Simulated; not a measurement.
# SrGaSnH: field-gradient calculation

System: SrGaSnH (4 atoms in the cell).
Method: DFT, LDA, PAW with the program's default frozen-core files, scalar-relativistic, no spin polarisation.

The structure derives from an entry of the Crystallography Open Database. It belongs to a series of runs on one base structure; here: equal xy, yz and zx shear strains of +2 %, PAW files. Figures and captions count atoms from 1; the log counts them from 0 in places.

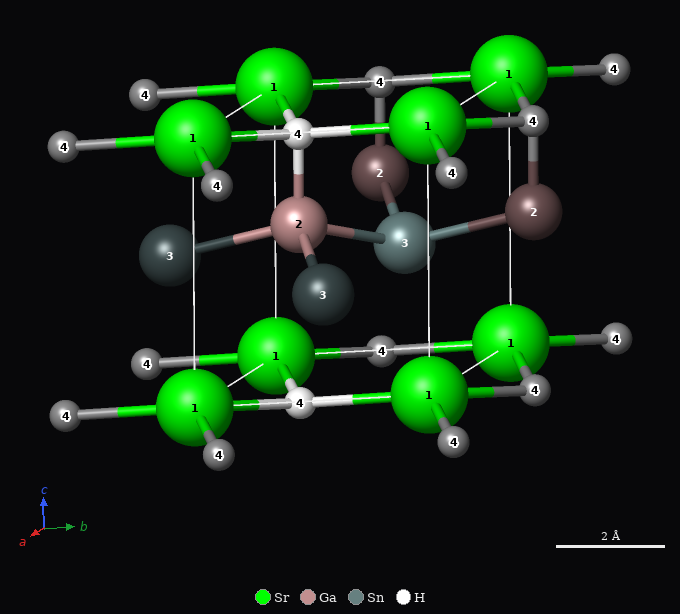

**Figure 1.** The structure (ball-and-stick view of the cell of the calculation, seen slightly off an axis; neighbours outside the cell are drawn fainter; atoms are numbered from 1 in the order of the input). An atom can appear more than once, as a periodic image. Near neighbours in the periodic cell (some may lie outside the picture): Sr has 3 H at 2.59 to 2.62 Å; Ga has 1 H at 1.74 Å and 3 Sn at 2.68 to 2.72 Å; Sn has 3 Ga at 2.68 to 2.72 Å; H has 1 Ga at 1.74 Å and 3 Sr at 2.59 to 2.62 Å.

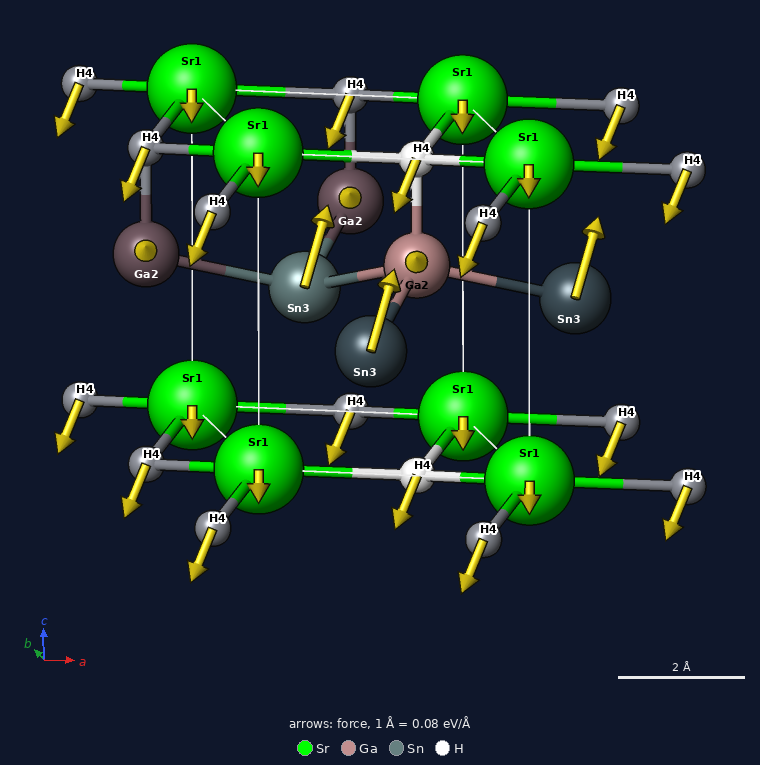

**Figure 2.** Forces on the atoms as yellow arrows (ball-and-stick view of the cell of the calculation, seen slightly off an axis; neighbours outside the cell are drawn fainter; atoms are numbered from 1 in the order of the input). The largest act on Sn3 (0.12 eV/Å); H4 (0.08 eV/Å); Sr1 (0.05 eV/Å); Ga2 (0.04 eV/Å). The geometry is not a stationary point of this energy.

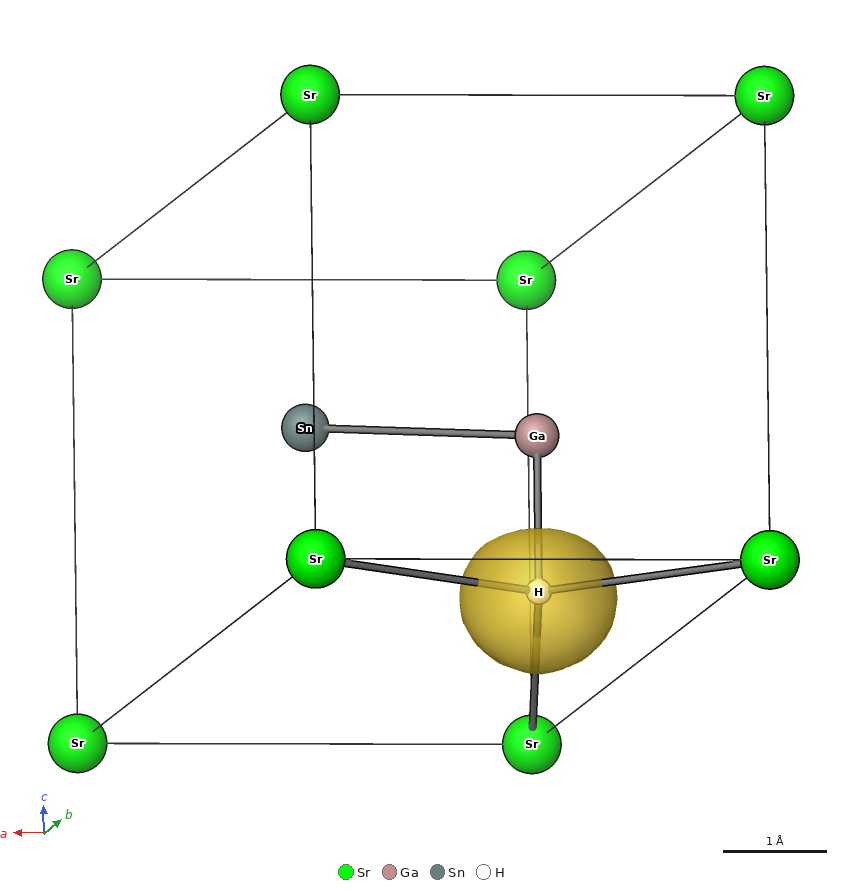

**Figure 3.** Isosurface of the electron localisation function at 0.85 (yellow), seen at an oblique angle. Core shells and regions of very low density are left out. Sticks mark near contacts. The outline is the cell set on symmetry axes. The ELF exceeds this value in one region around a hydrogen nucleus, counted in one cell of 4 atoms.  Values along the shortest contacts: Ga–H (1.74 Å): the ELF climbs to about 1 towards the hydrogen, as it does in any bond to H. Sr–H (2.59 Å): the ELF climbs to about 1 towards the hydrogen. The fields are those of the smooth PAW valence density.

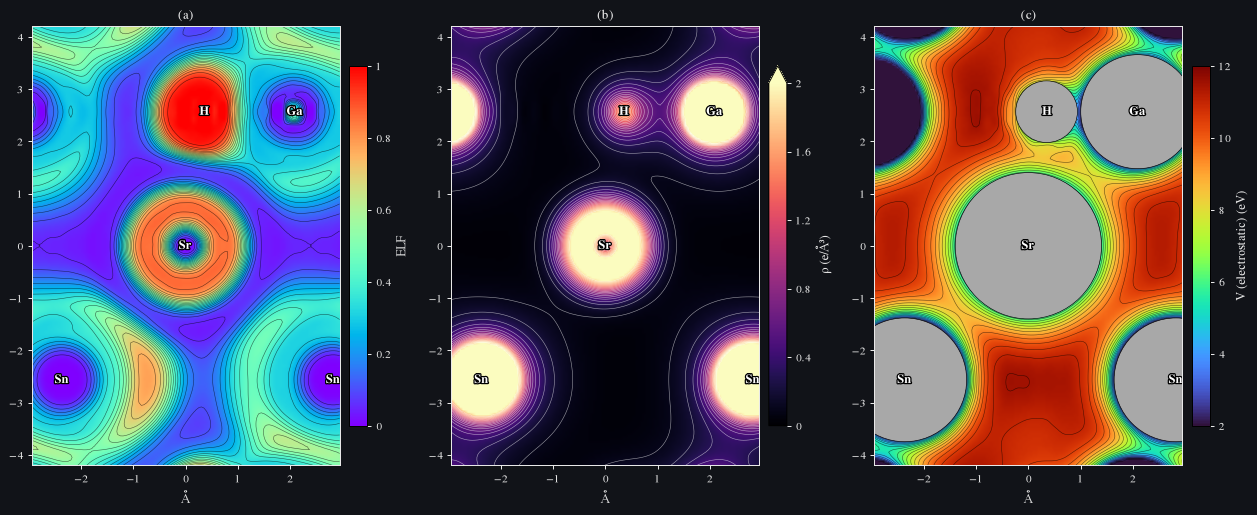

**Figure 4.** (a) ELF; (b) valence charge density (pseudo); (c) electrostatic potential (local pseudopotential plus Hartree) felt by an electron on the (110) plane of the conventional cell. Grey discs, where drawn, cover atomic cores. The section cuts through Sr, Ga, Sn and H sites. Ga–H (1.74 Å): ρ at the midpoint is about 0.65 e/Å³, with its minimum of 0.51 e/Å³ about 1.0 Å from Ga; the ELF climbs to about 1 towards the hydrogen. Sr–H (2.59 Å): the density is about 0.17 e/Å³ at the midpoint, with its minimum of 0.12 e/Å³ about 1.5 Å from Sr; the ELF climbs to about 1 towards the hydrogen. Away from the nuclei the density in this plane falls to 0.03 e/Å³ at its lowest. The strong features right at Sr lie inside the PAW spheres (semicore, d or f shells) and say nothing about bonding. Outside the cores the potential energy rises away from the atoms and is highest about 1.4 Å from the nearest atoms; outside the discs it spans about 9 eV, and its zero is arbitrary.

The input and output of the run follow.

## The input
```yaml
crystal:
  lattice:
    - [4.4829020427, 0.0448290204, 0.0448290204]
    - [-2.2026279508, 3.8598925414, 0.0164085603]
    - [0.051912, 0.051912, 5.1912]
  atoms:
    - { symbol: Sr, position: [0.0, 0.0, 0.0] }
    - { symbol: Ga, position: [0.6666666667, 0.3333333333, 0.6006] }
    - { symbol: Sn, position: [0.3333333333, 0.6666666667, 0.4521] }
    - { symbol: H, position: [0.6666666667, 0.3333333333, 0.9366] }
kpoints:
  mp_grid: { grid: [7, 7, 5] }
scf:
  occupations: { method: fermi_dirac, width: 0.03 }
hamiltonian:
  xc: lda
  pseudopotentials: { kind: paw }
output:
  forces: true
  stress: true
  eigenvalues: true
  efg: { contact_densities: true }
  write_density: true
  write_potential: true
  elf: true
  volumetric_format: npy
```

Run as:
```bash
dft run input.yaml --threads 1 --pin off --max-ram 4096MiB --backend cpu --events-out ev --progress --plain --runs-dir out
```

## What the program printed
```
Sr, Sn: output.efg is read without spin–orbit coupling, which moves field gradients at and beside such atoms by some per cent and up to a factor of two; PAW files take it under magnetization.noncollinear and magnetization.spin_orbit
Engine: dft, x86_64-unknown-linux-gnu
Pseudopotentials: kind: paw
Pseudopotential: Sr, paw, valence charge 10, recommended cutoff 420 eV (normal), Sr.paw
Pseudopotential: Ga, paw, valence charge 13, recommended cutoff 420 eV (normal), Ga.paw
Pseudopotential: Sn, paw, valence charge 14, recommended cutoff 420 eV (normal), Sn.paw
Pseudopotential: H, paw, valence charge 1, recommended cutoff 420 eV (normal), H.paw
Functional definition: SPW92
  exchange = slater_x
  correlation = pw_c
Crystal: 4 atoms, lattice volume = 90.321 Å³
Basis set: ecut = 420 eV, 1789 PW (Γ)
Bands: 23, of which v1, the nominal top of the filled ones, is band 19 counted from 1 (18 counted from 0)
Symmetry: 1 space group operations
Space group: P1 (ITA 1), of the structure as read, at distance tolerance 4.5e-5 Å
k-points: 123 of 245 (time reversal used)
Non-local potential: Sr, projectors of the file, l = 0: 3, l = 1: 2, l = 2: 2
Non-local potential: Ga, projectors of the file, l = 0: 2, l = 1: 2, l = 2: 3, l = 3: 1
Non-local potential: Sn, projectors of the file, l = 0: 2, l = 1: 2, l = 2: 2, l = 3: 2
Non-local potential: H, projectors of the file, l = 0: 2, l = 1: 1
PAW form: soft (Blöchl's): semilocal exchange-correlation on the pseudo side does not see the compensation charge
PAW frozen core: Sr, regenerated for the run's functional, and the local potential with it (the file was generated under x = pbe(κ = 0.804, μ = 0.2195149727645171), c = pbe(β = 0.06672455060314922))
PAW frozen core: Ga, regenerated for the run's functional, and the local potential with it (the file was generated under x = pbe(κ = 0.804, μ = 0.2195149727645171), c = pbe(β = 0.06672455060314922))
PAW frozen core: Sn, regenerated for the run's functional, and the local potential with it (the file was generated under x = pbe(κ = 0.804, μ = 0.2195149727645171), c = pbe(β = 0.06672455060314922))
PAW one-centre angular grid: Sr, 110 points (default); XC on 64 Gauss nodes
PAW one-centre angular grid: Ga, 590 points (default); XC on 64 Gauss nodes
PAW one-centre angular grid: Sn, 590 points (default); XC on 64 Gauss nodes
PAW one-centre angular grid: H, 110 points (default); XC on 64 Gauss nodes
Initial density: superposition of atomic densities (neutral atoms: chi_scale 0, normalization atom), corrected by the library's trained network
Initial wavefunctions: pseudopotential atomic-orbital guess
Functional: x = slater, c = lda
SCF iter   1: F=—  HF=-13048.474679 eV  |F-HF|=—  |Δ(HF+E_count)|=         —  Δρ=7.30e-3  dr2=3.35e-2  ethr=1.77e-3  ⟨swp⟩=8.0  Hψ=16220  notcnv=0
preconditioner: auto → Resta (q_TF=auto, 2.362 Å⁻¹)  ε∞=3.0  [insulator: Δε(μ)=0.265 eV  Ē_g=16.519 eV  σ=0.030 eV  W_gap=0.98  n_scr=20 (ndim 8)  ℏωp=23.4 eV  f_vac=0.000  D(μ)=0.01/eV (n_scr^D=0)  ε∞_Penn≈3.0]
SCF iter   2: F=—  HF=-13048.464360 eV  |F-HF|=—  |Δ(HF+E_count)|=   1.03e-2  Δρ=3.35e-3  dr2=6.42e-3  ethr=8.80e-5  ⟨swp⟩=2.1  Hψ=4760  notcnv=0
SCF iter   3: F=—  HF=-13048.462750 eV  |F-HF|=—  |Δ(HF+E_count)|=   1.61e-3  Δρ=4.67e-4  dr2=2.00e-4  ethr=1.69e-5  ⟨swp⟩=2.0  Hψ=5480  notcnv=0
SCF iter   4: F=—  HF=-13048.462702 eV  |F-HF|=—  |Δ(HF+E_count)|=   4.81e-5  Δρ=2.24e-4  dr2=3.43e-5  ethr=5.25e-7  ⟨swp⟩=2.0  Hψ=5043  notcnv=0
SCF iter   5: F=—  HF=-13048.462692 eV  |F-HF|=—  |Δ(HF+E_count)|=   9.88e-6  Δρ=7.77e-5  dr2=4.61e-6  ethr=9.03e-8  ⟨swp⟩=2.0  Hψ=4019  notcnv=0
SCF iter   6: F=—  HF=-13048.462689 eV  |F-HF|=—  |Δ(HF+E_count)|=   2.82e-6  Δρ=2.25e-5  dr2=6.99e-7  ethr=1.21e-8  ⟨swp⟩=2.0  Hψ=4059  notcnv=0
SCF iter   7: F=-13048.462689 eV  HF=-13048.462689 eV  |F-HF|=6.73e-9  |Δ(HF+E_count)|=   2.24e-7  Δρ=7.33e-6  dr2=5.88e-8  ethr=2.63e-10  ⟨swp⟩=8.3  Hψ=22274  notcnv=0
SCF 1 converged in 7 iterations: F = -13048.462689 eV  dr2 = 5.88e-8
  greatest PAW one-centre occupation: 0.994 electrons in one spin orbital (limit 2), on the Ga atom at site 1 (counted from 0), in its partial waves of l = 2
SCF converged after 7 iterations
Free energy (F): -13048.462689 eV
Harris-Foulkes:  -13048.462689 eV  (|F-HF|=6.73e-9)
Internal energy: -13048.462619 eV  (E = F + TS)
E sigma→0 (E₀):  -13048.462654 eV
Entropy (-TS):   -0.000070 eV (-0.018 meV/atom)
Fermi energy:    8.260708 eV
--- Per-component energies (eV) ---
  E_band       = -271.953891
  E_kinetic    = 562.209922
  E_local      = -3939.626469  (includes V_loc(G=0)·N_el)
  E_nonlocal   = 604.137890
  E_hartree    = 1822.193668
  E_xc         = -627.790223
  E_vxc        = -330.079771  (∫ρ·V_xc dr)
  E_paw        = -8505.130338  (= ΣΔE_a)
  E_vpaw       = -812.985179  (= ΣTr[D̂ρ^β])
  E_aug_tail   = -0.001241  (compensation charges beyond the density's cutoff)
  E_ewald      = -2966.903341
  E_core_change = 2.447514  (= ΣΔE_core)
  E_smearing   = -0.000070  (= −TS)
  E_closure    = 0.000000  (closes the sum)
  Σ components = -13048.462689   (vs F -13048.462689, Δ=0.00e0)
--- Forces (eV/Å), atoms counted from 1 ---
  atom   1  Sr     0.00234138    -0.01118254    -0.04373178
  atom   2  Ga     0.00894284    -0.03407546     0.01903152
  atom   3  Sn     0.01264978     0.07116085     0.09302593
  atom   4  H     -0.02393569    -0.02590458    -0.06832276
  max |Σ_I F_I| component: 2.92e-6 eV/Å
--- Stress (GPa, compression-positive) ---
       -3.899543      -0.564891      -0.374637
       -0.564891      -4.274749      -0.570495
       -0.374637      -0.570495      -3.619897
  P = ⅓ Tr σ = -3.9314 GPa (-39.314 kbar)
--- PAW observables at the nuclei: V_zz in 10²¹ V/m², potentials from the cell's mean, atoms counted from 1 ---
  atom   1  Sr V_zz =    +2.685969   η = 0.2236   by run symmetry: allowed
            electrostatic potential = -5508.759654 V   contact ρ = 399265.394549 e/Å³
  atom   2  Ga V_zz =    +3.097622   η = 0.2513   by run symmetry: allowed
            electrostatic potential = -4131.367485 V   contact ρ = 186475.350694 e/Å³
  atom   3  Sn V_zz =   -10.777226   η = 0.1775   by run symmetry: allowed
            electrostatic potential = -8171.207697 V   contact ρ = 1231442.635594 e/Å³
  atom   4  H  V_zz =    +0.369399   η = 0.0170   by run symmetry: allowed
            electrostatic potential = -42.955574 V   contact ρ = 2.567007 e/Å³
--- Band table (eV; the first three rows and the last of 123) ---
  k-point 0: bands = ["-27.6624", "-12.8532", "-12.8516", "-12.7793", "-12.7766", "-12.7655", "-9.7592", "-9.6433", "-9.6392", "-7.0063", "-6.9469", "-6.9440", "-6.9172", "-6.9158", "-1.6885", "3.2632", "6.1437", "7.4360", "7.6151", "8.7404", "10.9908", "11.1008", "11.3136"]
  k-point 1: bands = ["-27.6623", "-12.8531", "-12.8514", "-12.7797", "-12.7770", "-12.7650", "-9.7705", "-9.6425", "-9.6384", "-7.0050", "-6.9473", "-6.9442", "-6.9172", "-6.9158", "-1.5359", "2.6961", "6.6653", "7.5948", "7.7729", "8.8673", "10.2667", "10.3570", "11.1566"]
  k-point 2: bands = ["-27.6621", "-12.8530", "-12.8512", "-12.7803", "-12.7775", "-12.7642", "-9.7886", "-9.6413", "-9.6371", "-7.0029", "-6.9479", "-6.9446", "-6.9173", "-6.9157", "-1.2364", "1.9209", "7.5447", "7.9588", "8.1308", "8.5933", "9.5754", "9.6534", "10.6421"]
  k-point 122: bands = ["-27.6573", "-12.8536", "-12.8463", "-12.7833", "-12.7771", "-12.7602", "-9.7511", "-9.7438", "-9.6750", "-6.9925", "-6.9556", "-6.9383", "-6.9178", "-6.9121", "-0.2817", "1.9982", "4.5423", "5.8593", "6.9015", "9.7099", "10.2460", "10.8690", "11.6310"]
```

## File rho_z.tsv
```
# z_ang	rho[e/angstrom^3]
# format = dft-planar-average/11
# lattice	4.482902043	0.044829020	0.044829020
# lattice	-2.202627951	3.859892541	0.016408560
# lattice	0.051912000	0.051912000	5.191200000
# sites	4
# site	38	0.000000000	0.000000000	0.000000000
# site	31	2.285570392	1.347695208	3.153190254
# site	50	0.049351462	2.611674116	2.372823567
# site	1	2.303012824	1.365137640	4.897433454
0.000000	4.168762e-1
0.144214	4.013268e-1
0.288429	3.729116e-1
0.432643	3.216758e-1
0.576858	2.528956e-1
0.721072	1.856753e-1
0.865287	1.365620e-1
1.009501	1.104679e-1
1.153715	1.040274e-1
1.297930	1.129802e-1
1.442144	1.367060e-1
1.586359	1.812653e-1
1.730573	2.596039e-1
1.874787	3.851589e-1
2.019002	5.537712e-1
2.163216	7.262019e-1
2.307431	8.377389e-1
2.451645	8.467552e-1
2.595860	7.869658e-1
2.740074	7.760664e-1
2.884288	9.249259e-1
3.028503	1.138354e0
3.172717	1.122987e0
3.316932	8.136198e-1
3.461146	4.710792e-1
3.605360	2.698521e-1
3.749575	1.818172e-1
3.893789	1.441761e-1
4.038004	1.309648e-1
4.182218	1.382596e-1
4.326433	1.686273e-1
4.470647	2.241557e-1
4.614861	2.983227e-1
4.759076	3.711150e-1
4.903290	4.162291e-1
5.047505	4.259061e-1
```

## File v_z.tsv
```
# z_ang	v_es[eV]	v_tot[eV]
# format = dft-planar-average/11
# xc	lda
# density_cutoff_ev	1680
# datasets	Sr=:simpson_from_first_knot:soft:shift=-1598758	Ga=:simpson_from_first_knot:soft:shift=-2981024	Sn=:simpson_from_first_knot:soft:shift=-1220914	H=:simpson_from_first_knot:soft
# lattice	4.482902043	0.044829020	0.044829020
# lattice	-2.202627951	3.859892541	0.016408560
# lattice	0.051912000	0.051912000	5.191200000
# sites	4
# site	38	0.000000000	0.000000000	0.000000000
# site	31	2.285570392	1.347695208	3.153190254
# site	50	0.049351462	2.611674116	2.372823567
# site	1	2.303012824	1.365137640	4.897433454
0.000000	-4.749271e0	-1.498721e1
0.144214	-3.704834e0	-1.372668e1
0.288429	-1.641376e0	-1.129415e1
0.432643	1.100741e0	-8.098838e0
0.576858	3.839118e0	-4.891116e0
0.721072	6.014258e0	-2.284217e0
0.865287	7.393935e0	-5.563795e-1
1.009501	8.139944e0	4.100862e-1
1.153715	8.476804e0	8.089518e-1
1.297930	8.386963e0	6.119165e-1
1.442144	7.817099e0	-2.357070e-1
1.586359	7.077234e0	-1.432439e0
1.730573	6.571239e0	-2.572888e0
1.874787	6.489679e0	-3.416310e0
2.019002	6.702785e0	-3.996053e0
2.163216	6.823584e0	-4.581369e0
2.307431	6.420559e0	-5.496611e0
2.451645	5.453559e0	-6.720187e0
2.595860	4.209736e0	-7.964979e0
2.740074	3.065839e0	-8.895598e0
2.884288	2.384279e0	-9.213411e0
3.028503	2.395506e0	-8.761485e0
3.172717	3.065233e0	-7.632091e0
3.316932	4.072739e0	-6.153973e0
3.461146	5.031503e0	-4.691325e0
3.605360	5.832645e0	-3.368595e0
3.749575	6.594523e0	-2.134217e0
3.893789	7.279722e0	-1.105553e0
4.038004	7.668753e0	-5.564004e-1
4.182218	7.527969e0	-7.404361e-1
4.326433	6.835708e0	-1.664955e0
4.470647	5.349561e0	-3.522086e0
4.614861	2.818348e0	-6.490109e0
4.759076	-2.690969e-1	-1.000371e1
4.903290	-2.983980e0	-1.305772e1
5.047505	-4.559176e0	-1.481504e1
```

## Results in brief

- outcome: converged
- space group (tolerance 0.01 Å): P1 (1)
- electrons treated: 38
- free energy: −13048.4627 eV
- Fermi energy: 8.261 eV
- pressure: −3.93 GPa
- field gradient V_zz (10²¹ V/m²): Sr 2.69, Ga 3.10, Sn −10.78, H 0.37
- largest force (length of the vector): 0.118 eV/Å
- hardware: 1 thread of AMD EPYC (Zen 5), 32 GiB of memory available, shared host
- wall time: 16 s
- peak memory: 0.61 GiB

## Notes

Warnings of the run: the field gradients leave out spin–orbit coupling.
